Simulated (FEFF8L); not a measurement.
# Fine structure above the Si K edge of NiSi

NiSi in the orthorhombic space group Pnma, a = 5.173 Å, b = 3.338 Å and c = 5.605 Å. The EXAFS of the Si atoms was computed with FEFF from the structure: scattering paths within 4.7 Å, amplitude factor 0.9. Left: the oscillations, weighted by k². Right: the size of their Fourier transform over k from 3 to 11.5 1/Å. Ticks at the foot mark the neighbours' distances.

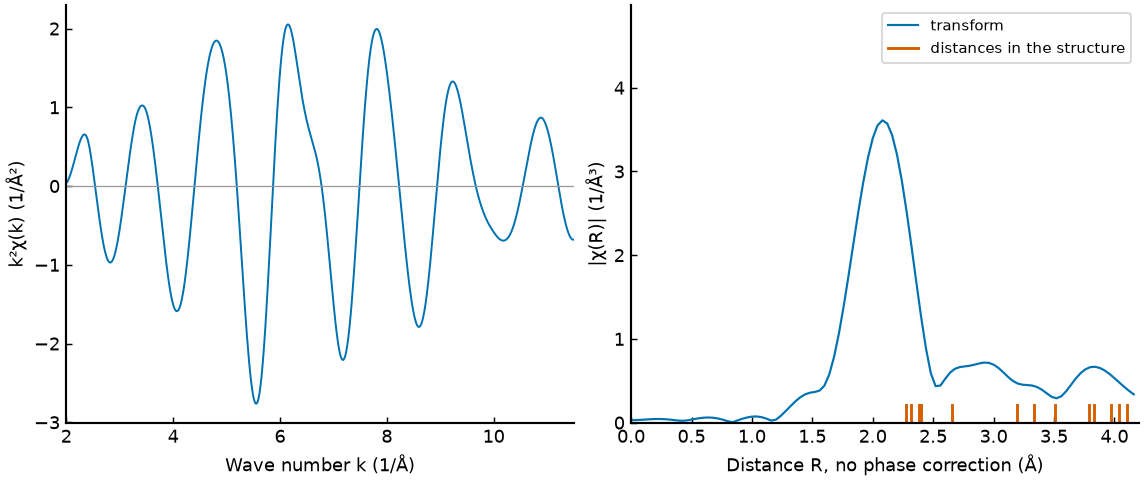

The nearest neighbours are six Ni at 2.28 to 2.40 Å, two Si at 2.66 Å, two Si at 3.20 Å and six Si at 3.34 Å. The transform's peaks needn't stand at these distances: no phase correction is made, shells interfere, scattering over several neighbours adds peaks of its own, and a heavy neighbour alone can give two peaks. Thermal motion is put in for 77 K by a Debye model, whose Debye temperature of 440 K is assumed. One Debye temperature serves for all pairs, so stiff bonds are damped too much and soft ones too little.

The run (FEFF8L, EXAFS paths, SiNi, core hole full) took 15 s on 1 thread of Arm Neoverse N1, shared host.
